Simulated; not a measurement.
## Run report: Si$_{2}$H$_{3}$Cl$_{3}$, geometry relaxation

System: Si$_{2}$H$_{3}$Cl$_{3}$.
Method: RKS PBE0-D4/def2-TZVP.

Figures and captions count atoms from 1; the log counts them from 0 in places.

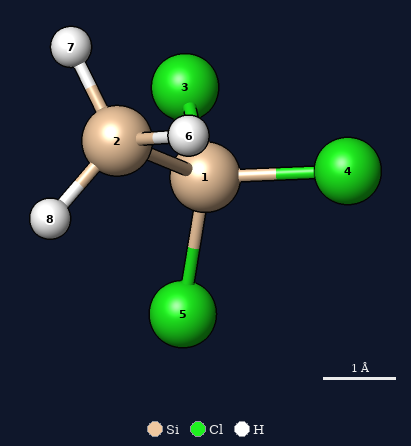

Fig. 1: The starting structure (ball-and-stick view, seen at a tilt; atoms are numbered from 1 in the order of the input).

**Input file**
```yaml
crystal:
  periodic: [false, false, false]
  atoms:
    - {symbol: Si, position_ang: [-1.613911, -0.730881, 0.322461]}
    - {symbol: Si, position_ang: [0.148296, -0.485373, 1.837295]}
    - {symbol: Cl, position_ang: [-1.475451, -2.353586, -0.924973]}
    - {symbol: Cl, position_ang: [-3.383272, -0.962008, 1.337671]}
    - {symbol: Cl, position_ang: [-1.899082, 0.941039, -0.864155]}
    - {symbol: H, position_ang: [-0.508487, -0.370562, 3.171239]}
    - {symbol: H, position_ang: [1.009946, -1.687458, 1.837314]}
    - {symbol: H, position_ang: [0.883820, 0.773655, 1.579233]}
basis:
  gaussian: {orbitals: def2-TZVP}
hamiltonian: {xc: pbe0, dispersion: d4}
relax: {f_tol: 0.005, max_steps: 200}
```

Machine: 4 CPU threads, shared host.

Launch command:
```bash
dft run in.yaml --threads 4 --pin off --events-out ev --progress --plain --max-ram 66560MiB --backend cuda --devices 0, --max-vram 37GiB
```

**Output**
```
Functional definition: PBE0
  name "PBE0"
  cite "Adamo & Barone, J. Chem. Phys. 110, 6158 (1999) doi:10.1063/1.478522"
  cite "Perdew, Burke & Ernzerhof, Phys. Rev. Lett. 77, 3865 (1996) doi:10.1103/PhysRevLett.77.3865"
  parent pbe
  parameter a = 0.25
  parameter kappa = 0.804
  parameter beta = 0.06672455060314922
  exchange = (1 - a)*pbe_x(kappa = kappa, mu = beta*pi^2/3) + a*exact_x
  correlation = pbe_c(beta = beta)
1472 factors; their error is unknown
mean field evaluation 1: about -53358.1159 eV, gradient 1.7e1 eV
mean field evaluation 2: about -53358.4656 eV, gradient 1.4e1 eV
mean field evaluation 4: about -53358.8008 eV, gradient 1.3e0 eV
mean field evaluation 8: about -53358.9826 eV, gradient 1.6e-1 eV
mean field evaluation 16: about -53358.9826 eV, gradient 1.5e-5 eV
mean field -53358.98262434 eV, -1960.9064434270 hartree, gradient 1.5e-5 eV, S^2 0.000000; 0 other end points of the search recorded, 0 dependent functions left out
the calculation of the forces begins
reference -53358.98265950 eV, -1960.9064447193 hartree; 41, 41 occupied and 162, 162 virtual orbitals, 1472 factors
relax step   1: F+E_penalty+E_count = -53359.25752663 eV  Δ(F+E_penalty+E_count) = +0.000e0 eV  max|allowed force component| = 6.198e-1 eV/Å  Δτ_max = 0.0000 Å  (25 SCF iters, accepted)
these checks for a lower state are left out or cut short: starts, cluster_reference, orbital_swaps, neighbouring_geometries, increment
1472 factors; their error is unknown
mean field -53359.01022267 eV, -1960.9074576470 hartree, gradient 2.3e-5 eV, S^2 0.000000; 0 other end points of the search recorded, 0 dependent functions left out
[... from here on the field's lines of each further geometry are left out, up to the last ...]
relax step   2: F+E_penalty+E_count = -53359.28676490 eV  Δ(F+E_penalty+E_count) = -2.924e-2 eV  max|allowed force component| = 2.232e-1 eV/Å  Δτ_max = 0.0940 Å  (27 SCF iters, accepted)
relax step   3: F+E_penalty+E_count = -53359.30035585 eV  Δ(F+E_penalty+E_count) = -1.359e-2 eV  max|allowed force component| = 8.422e-2 eV/Å  Δτ_max = 0.0541 Å  (25 SCF iters, accepted)
relax step   4: F+E_penalty+E_count = -53359.31119538 eV  Δ(F+E_penalty+E_count) = -1.084e-2 eV  max|allowed force component| = 2.380e-2 eV/Å  Δτ_max = 0.1506 Å  (27 SCF iters, accepted)
relax step   5: F+E_penalty+E_count = -53359.31373190 eV  Δ(F+E_penalty+E_count) = -2.537e-3 eV  max|allowed force component| = 2.547e-1 eV/Å  Δτ_max = 0.1951 Å  (27 SCF iters, accepted)
relax step   6: F+E_penalty+E_count = -53359.32205001 eV  Δ(F+E_penalty+E_count) = -8.318e-3 eV  max|allowed force component| = 1.069e-1 eV/Å  Δτ_max = 0.0286 Å  (25 SCF iters, accepted)
relax step   7: F+E_penalty+E_count = -53359.33853765 eV  Δ(F+E_penalty+E_count) = -1.649e-2 eV  max|allowed force component| = 1.557e-2 eV/Å  Δτ_max = 0.1722 Å  (27 SCF iters, accepted)
relax step   8: F+E_penalty+E_count = -53359.34144007 eV  Δ(F+E_penalty+E_count) = -2.902e-3 eV  max|allowed force component| = 3.971e-2 eV/Å  Δτ_max = 0.0433 Å  (25 SCF iters, accepted)
relax step   9: F+E_penalty+E_count = -53359.34418374 eV  Δ(F+E_penalty+E_count) = -2.744e-3 eV  max|allowed force component| = 2.657e-1 eV/Å  Δτ_max = 0.1923 Å  (27 SCF iters, accepted)
relax step  10: F+E_penalty+E_count = -53359.34914068 eV  Δ(F+E_penalty+E_count) = -4.957e-3 eV  max|allowed force component| = 1.027e-1 eV/Å  Δτ_max = 0.0249 Å  (26 SCF iters, accepted)
relax step  11: F+E_penalty+E_count = -53359.35262675 eV  Δ(F+E_penalty+E_count) = -3.486e-3 eV  max|allowed force component| = 6.955e-3 eV/Å  Δτ_max = 0.0404 Å  (25 SCF iters, accepted)
relax step  12: F+E_penalty+E_count = -53359.35295852 eV  Δ(F+E_penalty+E_count) = -3.318e-4 eV  max|allowed force component| = 2.152e-3 eV/Å  Δτ_max = 0.0236 Å  (25 SCF iters, accepted)
relax step  13: F+E_penalty+E_count = -53359.35315365 eV  Δ(F+E_penalty+E_count) = -1.951e-4 eV  max|allowed force component| = 8.212e-3 eV/Å  Δτ_max = 0.0394 Å  (25 SCF iters, accepted)
the calculation of the forces begins
reference -53359.07657959 eV, -1960.9098962187 hartree; 41, 41 occupied and 162, 162 virtual orbitals, 1472 factors
relax step  14: F+E_penalty+E_count = -53359.35315810 eV  Δ(F+E_penalty+E_count) = -4.442e-6 eV  max|allowed force component| = 3.169e-3 eV/Å  Δτ_max = 0.0025 Å  (19 SCF iters, accepted)
1472 factors; their error is unknown
mean field evaluation 96: about -53358.8948 eV, gradient 1.2e0 eV
```

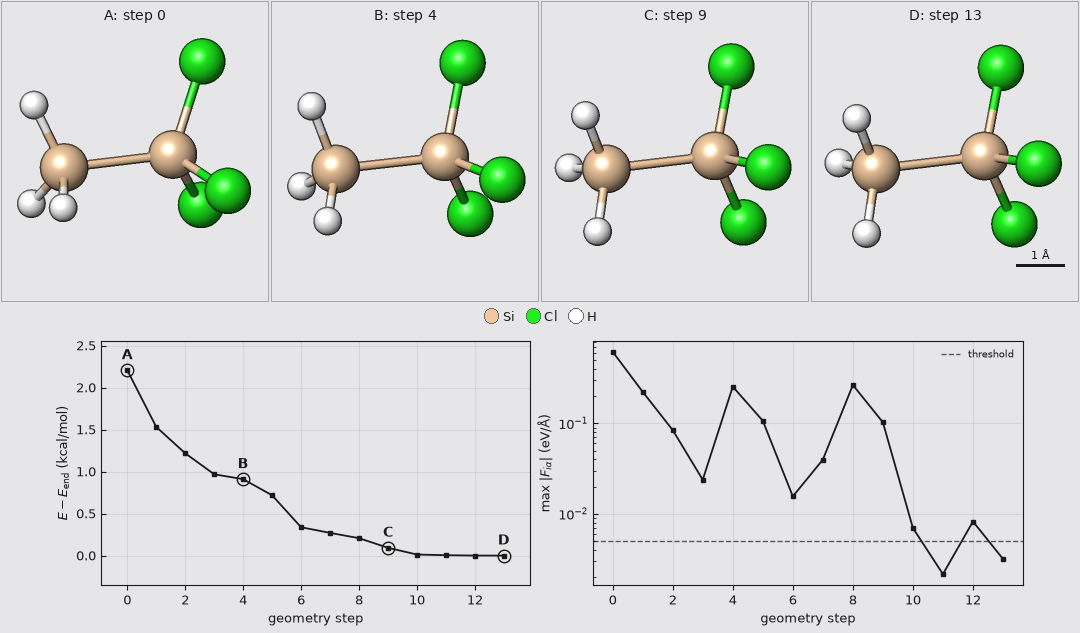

Fig. 2: Frames of the relaxation (ball-and-stick view, seen at a tilt) above the curves, on which the letters mark them (the first geometry is step 0 here and step 1 in the log).

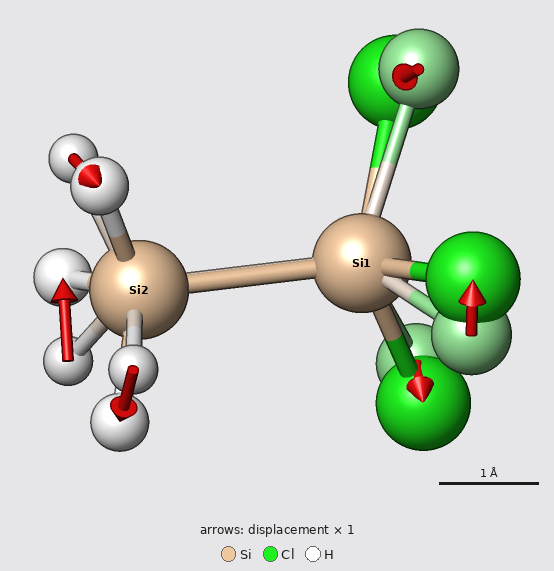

Fig. 3: Start (faint) and end (solid) with the displacements as red arrows, at true length (ball-and-stick view, seen at a tilt). The two geometries are laid on each other by the best rigid fit. The largest move after the best rigid fit is that of H8, 0.87 Å. Largest moves by element: H 0.87 Å, Cl 0.61 Å, Si 0.06 Å. Among the contacts that change: Si1–Cl5 2.070 → 2.043 Å, Si1–Cl3 2.051 → 2.043 Å, Si2–H6 1.491 → 1.484 Å, Si1–Si2 2.337 → 2.330 Å. Among the angles that change: Si2–Si1–Cl3 115.2° → 110.7°, Si1–Si2–H6 104.8° → 108.6°, Cl4–Si1–Cl5 104.8° → 108.2°. After 13 geometry steps the energy has fallen by 2.21 kcal/mol. Largest force component: 0.62 eV/Å at the start, 0.0032 eV/Å at the end. (Atoms are counted from 1 in the order of the input.)

```
mean field -53359.07654479 eV, -1960.9098949401 hartree, gradient 6.4e-5 eV, S^2 0.000000; 1 other end points of the search recorded, 0 dependent functions left out
the calculation of the forces begins
reference -53359.07657959 eV, -1960.9098962187 hartree; 41, 41 occupied and 162, 162 virtual orbitals, 1472 factors
Total energy: -53359.35319289 eV, -1960.9200615701 hartree
Atom 0 at    -1.664367    -0.716676     0.343397 Å, force     0.001231     0.001671    -0.000454 eV/Å
Atom 1 at     0.096504    -0.482974     1.852014 Å, force     0.001792    -0.002465     0.003169 eV/Å
Atom 2 at    -1.120952    -1.914177    -1.220537 Å, force     0.000443     0.000359     0.000001 eV/Å
Atom 3 at    -3.290269    -1.554493     1.254217 Å, force     0.000652     0.000189     0.001068 eV/Å
Atom 4 at    -2.218222     1.101701    -0.406092 Å, force    -0.000969     0.001077    -0.001344 eV/Å
Atom 5 at    -0.347870     0.392678     2.965127 Å, force    -0.001746    -0.000238    -0.000980 eV/Å
Atom 6 at     0.457836    -1.828203     2.364850 Å, force     0.000697    -0.000237     0.000707 eV/Å
Atom 7 at     1.249199     0.126970     1.143108 Å, force    -0.002099    -0.000355    -0.002167 eV/Å
Dipole moment:     0.240837     0.032100     0.206393 e Å
```

**Trajectory as extended XYZ (Å, eV, eV/Å), 14 frames, from step=1 to step=14**
```
8
Properties=species:S:1:pos:R:3:forces:R:3 step=1 energy=-53359.25753
Si   -1.6139   -0.7309    0.3225   -0.6198   0.1914  -0.4892
Si    0.1483   -0.4854    1.8373   -0.2032   0.0678   0.3772
Cl   -1.4755   -2.3536   -0.9250    0.1822   0.1396   0.1250
Cl   -3.3833   -0.9620    1.3377    0.1490  -0.0184   0.0845
Cl   -1.8991    0.9410   -0.8642    0.2445  -0.3058   0.2434
H    -0.5085   -0.3706    3.1712    0.0405  -0.0181  -0.0941
H     1.0099   -1.6875    1.8373    0.1050  -0.0106  -0.1119
H     0.8838    0.7737    1.5792    0.1019  -0.0459  -0.1349
8
Properties=species:S:1:pos:R:3:forces:R:3 step=2 energy=-53359.28676
Si   -1.6645   -0.7229    0.3195    0.1553   0.0673   0.0728
Si    0.1001   -0.4865    1.8426   -0.0738   0.0272   0.0044
Cl   -1.3848   -2.3392   -0.9049   -0.1057   0.0876   0.0442
Cl   -3.3809   -0.9747    1.4117    0.0100   0.0041  -0.2232
Cl   -1.8214    0.9544   -0.8518   -0.0989  -0.1712   0.0862
H    -0.5346   -0.3693    3.1823    0.0996   0.0156  -0.0112
H     0.9809   -1.6783    1.7835    0.0039  -0.0148   0.0093
H     0.8670    0.7414    1.5133    0.0097  -0.0159   0.0176
8
Properties=species:S:1:pos:R:3:forces:R:3 step=3 energy=-53359.30036
Si   -1.6557   -0.7233    0.3213   -0.0013   0.0226   0.0842
Si    0.1040   -0.4828    1.8526    0.0026   0.0016   0.0178
Cl   -1.4075   -2.3326   -0.9090    0.0237  -0.0193  -0.0044
Cl   -3.3978   -0.9781    1.3605   -0.0401  -0.0150  -0.0358
Cl   -1.8480    0.9382   -0.8497   -0.0066   0.0236  -0.0112
H    -0.4952   -0.3590    3.2068    0.0232   0.0066  -0.0285
H     0.9828   -1.6763    1.7906   -0.0026  -0.0201  -0.0055
H     0.8794    0.7387    1.5231    0.0011   0.0000  -0.0165
8
Properties=species:S:1:pos:R:3:forces:R:3 step=4 energy=-53359.31120
Si   -1.6670   -0.7186    0.3375    0.0125   0.0024   0.0119
Si    0.1018   -0.4818    1.8543   -0.0068  -0.0022  -0.0041
Cl   -1.3264   -2.2708   -0.9480   -0.0061   0.0201  -0.0006
Cl   -3.4160   -1.0857    1.3304    0.0068  -0.0085  -0.0238
Cl   -1.9069    0.9829   -0.7698   -0.0150  -0.0142   0.0115
H    -0.4680   -0.2163    3.1983    0.0043   0.0171   0.0065
H     0.8904   -1.7387    1.8700   -0.0067  -0.0100   0.0096
H     0.9539    0.6539    1.4235    0.0109  -0.0047  -0.0110
8
Properties=species:S:1:pos:R:3:forces:R:3 step=5 energy=-53359.31373
Si   -1.6781   -0.7135    0.3554   -0.0793  -0.0646  -0.1267
Si    0.0990   -0.4801    1.8580    0.1725   0.0531   0.1295
Cl   -1.2309   -2.1873   -1.0053   -0.0631   0.1609   0.1075
Cl   -3.4319   -1.2249    1.2900    0.1813   0.0424  -0.0728
Cl   -1.9879    1.0359   -0.6681   -0.0044  -0.1252   0.0708
H    -0.4317   -0.0302    3.1873    0.1154  -0.0724  -0.2547
H     0.7714   -1.8149    1.9797   -0.1181   0.2527   0.0175
H     1.0519    0.5399    1.2992   -0.2044  -0.2469   0.1289
8
Properties=species:S:1:pos:R:3:forces:R:3 step=6 energy=-53359.32205
Si   -1.6754   -0.7128    0.3489   -0.0304  -0.0610  -0.0573
Si    0.0968   -0.4861    1.8581    0.1019   0.0485   0.0600
Cl   -1.2481   -2.1888   -1.0063   -0.0289   0.0754   0.0396
Cl   -3.4213   -1.2063    1.2961    0.0766   0.0105  -0.0283
Cl   -1.9824    1.0280   -0.6813   -0.0011  -0.0472   0.0433
H    -0.4329   -0.0529    3.1820    0.0328  -0.0146  -0.1069
H     0.7936   -1.7977    1.9847   -0.0788   0.0932  -0.0014
H     1.0316    0.5414    1.3138   -0.0722  -0.1048   0.0510
8
Properties=species:S:1:pos:R:3:forces:R:3 step=7 energy=-53359.33854
Si   -1.6660   -0.7164    0.3434    0.0086   0.0004   0.0083
Si    0.0992   -0.4834    1.8556   -0.0156  -0.0014  -0.0144
Cl   -1.2129   -2.1020   -1.0880    0.0105   0.0013  -0.0128
Cl   -3.3686   -1.3219    1.2964   -0.0010  -0.0146   0.0082
Cl   -2.0591    1.0571   -0.5914   -0.0063   0.0141   0.0063
H    -0.4276    0.1011    3.1141    0.0041   0.0144  -0.0071
H     0.6807   -1.8247    2.1118   -0.0094   0.0001   0.0142
H     1.1162    0.4150    1.2541    0.0091  -0.0144  -0.0027
8
Properties=species:S:1:pos:R:3:forces:R:3 step=8 energy=-53359.34144
Si   -1.6682   -0.7153    0.3427    0.0025  -0.0150  -0.0066
Si    0.0964   -0.4860    1.8537    0.0353   0.0183   0.0278
Cl   -1.1974   -2.0795   -1.1058   -0.0079   0.0246   0.0079
Cl   -3.3625   -1.3510    1.2934    0.0181  -0.0035  -0.0139
Cl   -2.0783    1.0677   -0.5695   -0.0033  -0.0183   0.0206
H    -0.4197    0.1389    3.0997    0.0101  -0.0012  -0.0397
H     0.6582   -1.8304    2.1473   -0.0355   0.0282  -0.0054
H     1.1333    0.3804    1.2344   -0.0194  -0.0332   0.0092
8
Properties=species:S:1:pos:R:3:forces:R:3 step=9 energy=-53359.34418
Si   -1.6566   -0.7198    0.3484   -0.1171   0.0345  -0.0926
Si    0.1039   -0.4766    1.8547    0.0775  -0.0692   0.0971
Cl   -1.1546   -1.9835   -1.1813    0.0094   0.0504   0.0521
Cl   -3.3178   -1.4840    1.2702    0.0816   0.0260  -0.0106
Cl   -2.1625    1.0935   -0.4596    0.0218  -0.0705   0.0287
H    -0.3960    0.3139    3.0236    0.1141  -0.1226  -0.1679
H     0.5198   -1.8545    2.2735   -0.0321   0.2657  -0.0269
H     1.2256    0.2357    1.1666   -0.1552  -0.1143   0.1201
8
Properties=species:S:1:pos:R:3:forces:R:3 step=10 energy=-53359.34914
Si   -1.6703   -0.7181    0.3350    0.0604   0.0359   0.0575
Si    0.0898   -0.4852    1.8461    0.0960  -0.0160   0.0890
Cl   -1.1390   -1.9719   -1.1896   -0.0535   0.0231   0.0168
Cl   -3.3081   -1.4865    1.2889    0.0182   0.0113  -0.0750
Cl   -2.1659    1.0999   -0.4618   -0.0209  -0.0730   0.0111
H    -0.3854    0.3098    3.0128    0.0198  -0.0408  -0.0813
H     0.5241   -1.8399    2.2933   -0.0506   0.1027  -0.0429
H     1.2167    0.2167    1.1713   -0.0695  -0.0433   0.0250
8
Properties=species:S:1:pos:R:3:forces:R:3 step=11 energy=-53359.35263
Si   -1.6636   -0.7163    0.3431   -0.0070  -0.0010  -0.0047
Si    0.0966   -0.4838    1.8522    0.0031   0.0009   0.0021
Cl   -1.1368   -1.9494   -1.1987    0.0014   0.0027   0.0004
Cl   -3.3037   -1.5122    1.2662    0.0020  -0.0021  -0.0017
Cl   -2.1884    1.0966   -0.4403   -0.0006  -0.0007   0.0035
H    -0.3687    0.3417    2.9945    0.0006   0.0045  -0.0002
H     0.4987   -1.8339    2.3196   -0.0023  -0.0020   0.0029
H     1.2278    0.1820    1.1594    0.0028  -0.0023  -0.0023
8
Properties=species:S:1:pos:R:3:forces:R:3 step=12 energy=-53359.35296
Si   -1.6640   -0.7164    0.3432   -0.0003   0.0000   0.0001
Si    0.0966   -0.4836    1.8523    0.0004   0.0001   0.0004
Cl   -1.1305   -1.9361   -1.2069    0.0008   0.0013  -0.0008
Cl   -3.2989   -1.5283    1.2616    0.0004  -0.0016  -0.0005
Cl   -2.1996    1.0988   -0.4272   -0.0011   0.0004   0.0013
H    -0.3610    0.3613    2.9837    0.0007   0.0019  -0.0013
H     0.4835   -1.8322    2.3370   -0.0016   0.0002   0.0016
H     1.2357    0.1613    1.1525    0.0006  -0.0022  -0.0009
8
Properties=species:S:1:pos:R:3:forces:R:3 step=13 energy=-53359.35315
Si   -1.6642   -0.7165    0.3436   -0.0009  -0.0008  -0.0022
Si    0.0965   -0.4836    1.8525    0.0034   0.0018   0.0024
Cl   -1.1198   -1.9131   -1.2209   -0.0023   0.0022   0.0034
Cl   -3.2900   -1.5548    1.2546    0.0027   0.0014  -0.0024
Cl   -2.2183    1.1022   -0.4057    0.0007  -0.0035   0.0015
H    -0.3487    0.3935    2.9647    0.0041  -0.0056  -0.0062
H     0.4581   -1.8289    2.3664   -0.0015   0.0082  -0.0024
H     1.2484    0.1260    1.1409   -0.0061  -0.0036   0.0060
8
Properties=species:S:1:pos:R:3:forces:R:3 step=14 energy=-53359.35316
Si   -1.6644   -0.7167    0.3434    0.0012   0.0017  -0.0005
Si    0.0965   -0.4830    1.8520    0.0018  -0.0025   0.0032
Cl   -1.1210   -1.9142   -1.2205    0.0004   0.0004   0.0000
Cl   -3.2903   -1.5545    1.2542    0.0007   0.0002   0.0011
Cl   -2.2182    1.1017   -0.4061   -0.0010   0.0011  -0.0013
H    -0.3479    0.3927    2.9651   -0.0017  -0.0002  -0.0010
H     0.4578   -1.8282    2.3649    0.0007  -0.0002   0.0007
H     1.2492    0.1270    1.1431   -0.0021  -0.0004  -0.0022
```

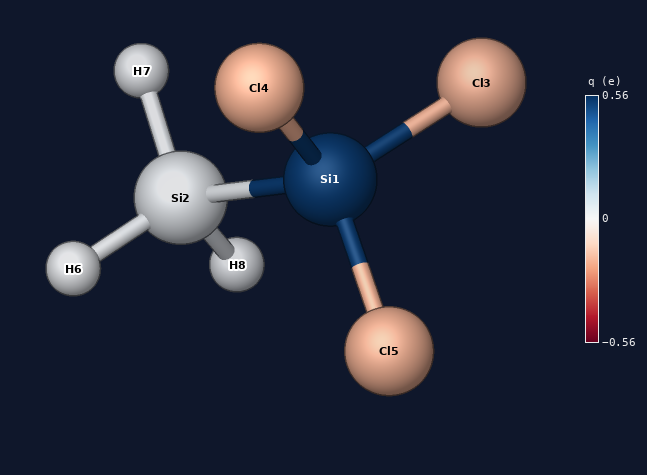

Fig. 4: Mulliken charges, as the colour of each atom (ball-and-stick view, seen at a tilt; atoms are numbered from 1 in the order of the input; Mulliken charges depend strongly on the basis). By element: Si +0.01 to +0.53, Cl −0.19 and H +0.01 e.

**Results in brief**

- outcome: converged
- total energy: −53359.3532 eV
- mean-field energy: −53359.0766 eV
- dispersion energy: −0.2766 eV
- SCF solution under orbital rotations: stable
- largest force (length of the vector) at the end: 0.004 eV/Å
- dipole moment: 1.53 D
- wall time: 19 s (CPU time 26 s)
- peak memory: 0.89 GiB

Hardware: one NVIDIA H100 GPU, with 4 threads of AMD EPYC 7R13. The machine and GPU were shared, and the program was a development build.
